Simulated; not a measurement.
# Relaxation around Zr on the Sn site in SnO₂

Zr on the Sn site in SnO₂, a crystal with space group P4₂/mnm: neutral, in a supercell of 72 atoms. The atoms were relaxed with r²SCAN.

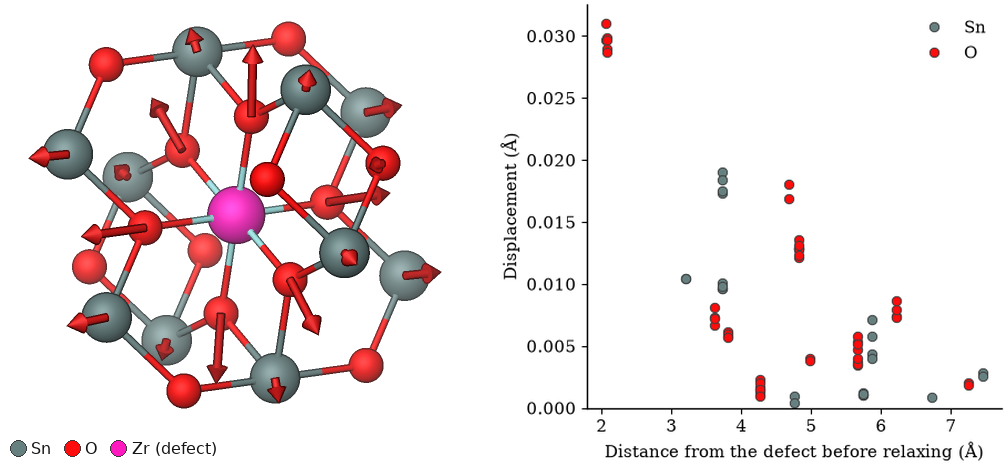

Left: the surroundings of the defect before relaxing, with arrows 48 times as long as the displacements. Right: how far each other atom moves.

The nearest neighbours of the Zr atom are six O. Their distance from it grows from 2.06 to 2.09 Å on average. The largest displacement of another atom is 0.03 Å; beyond 4.8 Å, half the shortest distance between a defect and its periodic image, no atom moves by more than 0.02 Å.

Measured cost: 2.9 min on 4 threads of Arm Neoverse V1, shared host (relaxation of atoms, r2SCAN, ZrSn23O48, 72 atoms, k-mesh 1×1×1, cutoff 500 eV).
